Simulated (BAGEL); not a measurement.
# C2H2O (SMILES C=C=O): HF/6-31G(d) (density fitting with qzvpp-jkfit, spherical functions)

What is the electronic atomisation energy of C2H2O at HF/6-31G* (density fitting with qzvpp-jkfit, spherical functions)? 

The calculation is run with BAGEL 1.2.2.

10 further runs of the same task are left out: 1 that didn't finish, 9 set aside as unsound or not needed.

**The experiment to reproduce.**

NIST CCCBDB quotes, for the gas: dipole moment 1.42 D.

The runs below are set against these values where they give the same quantity.

## 1. The molecule

The species is C2H2O (5 atoms), meant as a singlet with charge 0. SMILES: `C=C=O`. The shape is that of a PBE0-D4/def2-TZVP optimisation.

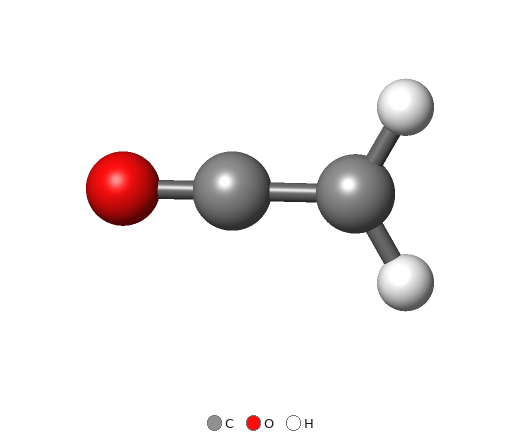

Viewed from a chosen angle; carbon grey, oxygen red, hydrogen white.

## 2. A single-point energy at HF/6-31G(d) (density fitting with qzvpp-jkfit, spherical functions)

calc.json reads:

```json
{ "bagel": [

{
  "title": "molecule",
  "basis": "6-31gs.json",
  "df_basis": "qzvpp-jkfit",
  "angstrom": true,
  "geometry": [
    { "atom": "C", "xyz": [   -0.361800,    0.279000,   -0.270700 ] },
    { "atom": "C", "xyz": [    0.535300,   -0.429800,    0.362500 ] },
    { "atom": "O", "xyz": [    1.329000,   -1.057000,    0.922700 ] },
    { "atom": "H", "xyz": [   -1.204100,   -0.217300,   -0.729100 ] },
    { "atom": "H", "xyz": [   -0.248500,    1.351400,   -0.326800 ] }
  ]
},
{ "title": "hf" },
{ "title": "print", "file": "orbitals.molden", "orbitals": true }

]}
```

The basis set 6-31G* is read from a file made from the Basis Set Exchange's data (not shown).

Launch:

```
$ BAGEL_NUM_THREADS=1 BAGEL calc.json > calc.out
```

The log of the run:

```text
* using 1 threads per process

  ===============================================================
  ===============================================================

  *** Geometry ***

  { "atom" : "C", "xyz" : [     -0.683703,      0.527234,     -0.511549 ] },
  { "atom" : "C", "xyz" : [      1.011570,     -0.812204,      0.685026 ] },
  { "atom" : "O", "xyz" : [      2.511446,     -1.997441,      1.743650 ] },
  { "atom" : "H", "xyz" : [     -2.275419,     -0.410637,     -1.377799 ] },
  { "atom" : "H", "xyz" : [     -0.469597,      2.553776,     -0.617562 ] },

  Number of auxiliary basis functions:      263

  Since a DF basis is specified, we compute 2- and 3-index integrals:
    o Being stored without compression. Storage requirement is 0.004 GB

  Number of basis functions:       46
  Number of electrons      :       22

    * METHOD: MOLECULE                             0.15

  *** RHF ***

  === Nuclear Repulsion ===
    58.7894940116

      * DIIS with orbital gradients will be used.

  === RHF iteration (6-31gs.json) ===
      0       -151.59238075          0.02832927           0.02
      1       -151.66173298          0.02232153           0.02
      2       -151.72157352          0.00315544           0.02
[... 12 lines of this table left out ...]
     15       -151.72371518          0.00000001           0.02
    * SCF iteration converged.

    * Permanent dipole moment:
           (    0.470243,    -0.371606,     0.331872) a.u.

    * METHOD: HF                                   0.39

    * METHOD: PRINT                                0.01

  ===============================================================
```

It took 0.89 s on 1 thread of Intel Xeon Platinum 8259CL at 2.50GHz (Skylake/Cascade Lake), shared host.

## 3. The C atom

input.json reads:

```json
{ "bagel" : [

{
  "title" : "molecule",
  "basis" : "6-31gs.json",
  "df_basis" : "qzvpp-jkfit",
  "angstrom" : true,
  "geometry" : [
    { "atom" : "C", "xyz" : [    0.000000,    0.000000,    0.000000 ] }
  ]
},
{
  "title" : "uhf",
  "nopen" : 2
},
{
  "title" : "print",
  "file" : "orbitals.molden",
  "orbitals" : true
}

]}
```

The basis set 6-31G* is read from a file made from the Basis Set Exchange's data (not shown).

Run the same way, it converges to -37.68057 Eh (log not shown).

## 4. The H atom, same level

hf.json reads:

```json
{ "bagel": [

{
  "title": "molecule",
  "basis": "6-31gs.json",
  "df_basis": "qzvpp-jkfit",
  "angstrom": "true",
  "geometry": [
    { "atom": "H", "xyz": [       0.000000,       0.000000,       0.000000 ] }
  ]
},

{ "title": "uhf", "nopen": 1 },

{ "title": "print", "file": "orbitals.molden", "orbitals": "true" }

]}
```

The basis set 6-31G* is read from a file made from the Basis Set Exchange's data (not shown).

Launch:

```
$ BAGEL_NUM_THREADS=1 BAGEL hf.json > hf.out
```

The log of the run:

```text
* using 1 threads per process

  ===============================================================
  ===============================================================

  *** Geometry ***

  { "atom" : "H", "xyz" : [      0.000000,      0.000000,      0.000000 ] },

  Number of auxiliary basis functions:       18

  Since a DF basis is specified, we compute 2- and 3-index integrals:
    o Being stored without compression. Storage requirement is 0.000 GB

  Number of basis functions:        2
  Number of electrons      :        1

    * METHOD: MOLECULE                             0.01

  *** Open-shell HF ***

  === Nuclear Repulsion ===
     0.0000000000

      * DIIS with orbital gradients will be used.

  === UHF iteration (6-31gs.json) ===
      0         -0.49072816          0.08996690           0.00
      1         -0.49744587          0.02923745           0.00
      2         -0.49815036          0.00947238           0.00
      3         -0.49823291          0.00000000           0.00
    * SCF iteration converged.

    * S^2 (UHF) is 0.7500

    * Permanent dipole moment:
           (    0.000000,     0.000000,     0.000000) a.u.

    * METHOD: UHF                                  0.01

    * METHOD: PRINT                                0.00

  ===============================================================
```

Run time: 0.28 s. Hardware: 1 thread of Intel Xeon Platinum 8259CL at 2.50GHz (Skylake/Cascade Lake), shared host.

## 5. The O atom at the same level

calc.json reads:

```json
{ "bagel": [

{
  "title": "molecule",
  "basis": "6-31gs.json",
  "df_basis": "qzvpp-jkfit",
  "angstrom": true,
  "geometry": [
    { "atom": "O", "xyz": [    0.000000,    0.000000,    0.000000 ] }
  ]
},
{
  "title": "uhf",
  "nopen": 2
},
{
  "title": "print",
  "file": "orbitals.molden",
  "orbitals": true
}

]}
```

The basis set 6-31G* is read from a file made from the Basis Set Exchange's data (not shown).

Run the same way, it converges to -74.78316 Eh (log not shown).

## 6. Outcome

Level: HF/6-31G* (density fitting with qzvpp-jkfit, spherical functions).

| quantity | value |
| --- | --- |
| molecule: total energy | -151.72372 Eh |
| molecule: dipole moment | 1.74 D |
| molecule: HOMO energy | -9.80 eV |
| molecule: LUMO energy | 3.79 eV |
| molecule: HOMO–LUMO gap | 13.59 eV |
| C atom: total energy | -37.68057 Eh |
| C atom: dipole moment | 0.00 D |
| C atom: ⟨S²⟩ | 2.005 |
| H atom: total energy | -0.49823 Eh |
| H atom: dipole moment | 0.00 D |
| H atom: ⟨S²⟩ | 0.750 |
| O atom: total energy | -74.78316 Eh |
| O atom: dipole moment | 0.00 D |
| O atom: ⟨S²⟩ | 2.006 |
| electronic atomisation energy | 15.863 eV |

Taking the molecule apart into free atoms costs 15.86 eV (1531 kJ/mol), before zero-point energy and without spin-orbit coupling. Hartree–Fock lacks the correlation of the bonding pairs, which as a rule makes this value much too low; in minimal bases other errors can mask that. At HF/6-31G*: The measured dipole moment is 1.42 D (NIST CCCBDB); the computed value is 0.32 D (23 %) too high.
